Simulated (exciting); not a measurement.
# Electron–core-hole interaction in the Zr L₃ spectrum of ZrPbO3, part 2 of 2

Aim: the Zr L₃ absorption edge of ZrPbO3 with the electron–hole interaction treated explicitly, and what each term of the kernel does.

exciting sodium; X-ray absorption, core-level Bethe-Salpeter equation, exchange and statically screened direct term, Tamm-Dancoff, all-electron LAPW+lo LDA.

So far. Step 7 (Direct term alone): Maxima (height): -1.2 eV (1.00) and 2.1 eV (0.81). The spectrum is that of the singlet run within 1 %. Step 8 (Ground state with other settings): Against the second ground state the total energy moves by 1553 meV an atom and the gap by -0.19 eV.

### 9. A changed run

In this try the input is made faulty on purpose, to show what that does.

File input.xml:

```
<input>
  <title>ZrPbO3</title>
  <structure speciespath="." autormt="false" epslat="1.0e-5">
    <crystal>
      <basevect>7.9537306454 0.0000000000 0.0000000000</basevect>
      <basevect>0.0000000000 7.9537306454 0.0000000000</basevect>
      <basevect>0.0000000000 0.0000000000 7.9537306454</basevect>
    </crystal>
    <species speciesfile="Pb.xml" rmt="2.300">
      <atom coord="0.5000000000 0.5000000000 0.5000000000"/>
    </species>
    <species speciesfile="Zr.xml" rmt="2.236">
      <atom coord="0.0000000000 0.0000000000 0.0000000000"/>
    </species>
    <species speciesfile="O.xml" rmt="1.621">
      <atom coord="0.0000000000 0.5000000000 0.0000000000"/>
      <atom coord="0.0000000000 0.0000000000 0.5000000000"/>
      <atom coord="0.5000000000 0.0000000000 0.0000000000"/>
    </species>
  </structure>
  <groundstate do="skip" xctype="LDA_PW" ngridk="4 4 4" rgkmax="4.5" gmaxvr="14" nempty="8" swidth="0.001" maxscl="100" epsengy="1e-5"/>
  <xs xstype="BSE" ngridk="3 3 3" ngridq="3 3 3" vkloff="0.097 0.273 0.493" rgkmax="4.5" nempty="36" gqmax="3" lmaxapwwf="5" lmaxemat="3" broad="0.02903" tevout="true">
    <energywindow intv="79.215 80.832" points="439"/>
    <screening screentype="full" nempty="58"/>
    <BSE xas="true" xasspecies="2" xasatom="1" xasedge="L3" bsetype="singlet" nstlxas="1 32"/>
    <qpointset>
      <qpoint>0 0 0</qpoint>
    </qpointset>
    <plan>
      <doonly task="xsgeneigvec"/>
      <doonly task="writepmatxs"/>
      <doonly task="scrgeneigvec"/>
      <doonly task="scrwritepmat"/>
      <doonly task="screen"/>
      <doonly task="scrcoulint"/>
    </plan>
  </xs>
</input>
```

File input.xml for the exchange start (cutoff and plan only):

```
  gqmax="2"
  <plan>
    <doonly task="exccoulint"/>
  </plan>
```

File input.xml for the last start (plan only):

```
  <plan>
    <doonly task="bse"/>
  </plan>
```

On the command line:

```sh
$ OMP_NUM_THREADS=1 mpirun -n 2 exciting
$ OMP_NUM_THREADS=1 mpirun -n 2 exciting
$ OMP_NUM_THREADS=2 exciting
```

Numbers of over 12 decimals in the logs are rounded to 6 here.

Output:

```text
| EXCITING SODIUM started for task xsgeneigvec ( 301)                          =
One-shot GS runs for BSE calculations
One-shot GS runs for k+qmt/2 grids
Info(xsgeneigvec): Generating eigenvectors for Q-point      1
Info(xsgeneigvec): Generation of eigenvectors finished
| EXCITING SODIUM started for task writepmatxs ( 320)                          =
Info(writepmatxs): Momentum matrix elements finished
| EXCITING SODIUM started for task scrgeneigvec ( 401)                         =
One-shot GS runs for BSE calculations
One-shot GS runs for k+qmt/2 grids
[...]
Info(setup_bse_block): Setting up RR part of hamiltonian
Info(setup_bse_block): Singlet spin state
Info(bse): Diagonalizing RR Hamiltonian (TDA)
Info(bse): Invoking Lapack routine ZHEEVR
      3456 eigen solutions found in the interval:
         i1=       1 i2=    3456
Info(bse): Writing excition energies and oscillator strengths to text file.
Info(makespectrum_dist): Making spectrum using formula for coupling with time reversed AR basis.
Info(makespectrum_dist): Using formalism for vanishing momentum transfer.
Info(writederived): Writing quantities derived from the macroscopic dielectric function.
Info(bselauncher): Spectrum finished for iqmt=  1
Info(bselauncher): All done for BSE type singlet
```

It took 14 min on 2 MPI ranks of Arm Neoverse V1, shared host.

Wall time by task: xsgeneigvec 8.4 s, writepmatxs 9.9 s, scrgeneigvec 4.4 s, scrwritepmat 4.6 s, screen 53 s, scrcoulint 2.5 min, exccoulint 9.3 min, bse 41 s.

The input has a fault: the basis cutoff rgkmax is far too low. The spectrum differs from the singlet run by 17 % r.m.s. Moving the earlier curve by +0.2 eV leaves 4 %. The highest maximum lies at -0.9 eV (0.99), against -1.2 eV (1.00). The first bright state moves from -1.16 to -0.90 eV. The lowest bare transition of this run lies at 0.39 eV, against 0.21. A small basis shifts bands and core levels against each other.

```
E (eV)  first run  this run
  -7.0       0.02      0.02
  -6.0       0.03      0.03
  -5.0       0.05      0.04
  -4.0       0.08      0.07
  -3.0       0.17      0.14
  -2.0       0.47      0.35
  -1.0       0.97      0.97
   0.0       0.42      0.51
   1.0       0.40      0.38
   2.0       0.80      0.74
   3.0       0.40      0.48
   4.0       0.16      0.19
   5.0       0.10      0.10
   6.0       0.09      0.09
   7.0       0.07      0.07
   8.0       0.06      0.06
   9.0       0.06      0.06
  10.0       0.05      0.05
  11.0       0.06      0.06
  12.0       0.07      0.07
  13.0       0.08      0.08
  14.0       0.08      0.08
  15.0       0.08      0.08
  16.0       0.07      0.07
  17.0       0.06      0.07
  18.0       0.06      0.06
  19.0       0.05      0.05
  20.0       0.05      0.05
  21.0       0.05      0.04
```

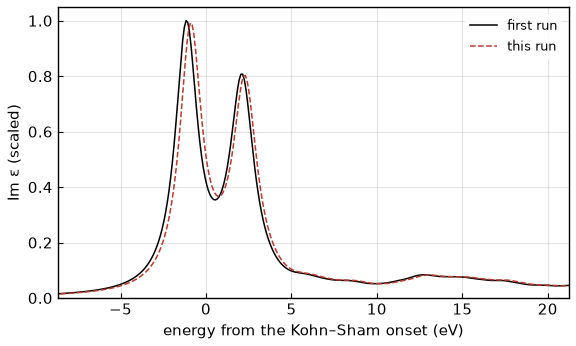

This run beside the first singlet run.

### 10. From independent particles to the full kernel

```
      level  curve passes 0.15 (eV)  highest maximum (eV)  its height
         IP                     0.9                   3.6        0.59
        RPA                     0.9                   3.6        0.59
direct only                    -3.1                  -1.2        1.00
    singlet                    -3.1                  -1.2        1.00
```

```
E (eV)    IP   RPA  direct only  singlet
  -7.0  0.01  0.01         0.02     0.02
  -6.0  0.01  0.01         0.03     0.03
  -5.0  0.01  0.01         0.05     0.05
  -4.0  0.02  0.02         0.08     0.08
  -3.0  0.02  0.02         0.17     0.17
  -2.0  0.03  0.03         0.47     0.47
  -1.0  0.04  0.04         0.97     0.97
   0.0  0.07  0.07         0.42     0.42
   1.0  0.17  0.17         0.40     0.40
   2.0  0.36  0.36         0.80     0.80
   3.0  0.50  0.50         0.40     0.40
   4.0  0.57  0.57         0.16     0.16
   5.0  0.40  0.40         0.10     0.10
   6.0  0.41  0.41         0.09     0.09
   7.0  0.38  0.38         0.07     0.07
   8.0  0.33  0.33         0.06     0.06
   9.0  0.29  0.29         0.06     0.06
  10.0  0.19  0.19         0.05     0.05
  11.0  0.12  0.12         0.06     0.06
  12.0  0.10  0.10         0.07     0.07
  13.0  0.10  0.10         0.08     0.08
  14.0  0.11  0.11         0.08     0.08
  15.0  0.11  0.11         0.08     0.08
  16.0  0.11  0.11         0.07     0.07
  17.0  0.10  0.10         0.06     0.06
  18.0  0.10  0.10         0.06     0.06
  19.0  0.09  0.09         0.05     0.05
  20.0  0.08  0.08         0.05     0.05
  21.0  0.07  0.07         0.04     0.05
```

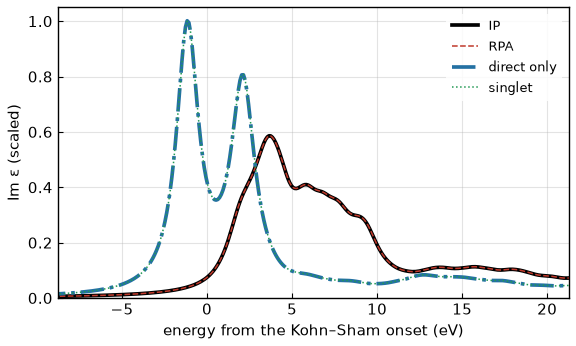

The spectrum at each level.

### 11. Outcome

* absorber and edge: Zr L₃, atom 2
* surroundings: 6 O at 2.10 Å (octahedral, site symmetry m-3m)
* first bright state: -1.16 eV from the Kohn–Sham onset, on this mesh
* highest maximum: -1.2 eV
* cost of the BSE run: 16 min on 2 MPI ranks of Arm Neoverse V1, shared host; the last task ran on as many threads

What this shows: Is a core exciton bound? Yes on this mesh: the first bright state (over 5 % of the brightest) lies at -1.16 eV from the Kohn–Sham onset and at -1.37 eV from the lowest bare transition of its own mesh. Exchange alone changes the independent-particle spectrum by 0.1 % r.m.s. Leaving exchange out of the full kernel changes the spectrum by 0.2 % r.m.s. Binding energies aren't converged on 27 k points, and fine structure above the first lines is partly noise of the mesh. Exchange and the short-range direct term aren't converged in the kernel cutoff. The zero comes from the unshifted 4×4×4 ground-state mesh; it is exact only where the band minimum lies on that mesh. The conduction states carry no spin here, so the exchange coupling to the spinor core hole is only partly held. This core level is treated alone, with no coupling to its spin–orbit partner. The Kohn–Sham onset, 2167 eV, is no photon energy (tabulated edge of the element: 2223 eV): the scale needs a rigid shift. Bands and screening come from semilocal DFT, whose small gap overscreens. Vibrations and energy-dependent lifetimes are left out. The structure is a Materials Project entry, computed there, and may be a hypothetical form.

[Banner, clock and machine lines of the logs are left out without a mark of their own.]

[Logs are printed without paths, hosts, clocks, repeated set-up lines and the standing remarks that a program may print on its own settings, such as how far it seeks lower states.]

[Hosts, paths, dates, database ids (printed as entryN), source tags and the programs' standing remarks are cut or masked in the printed files.]
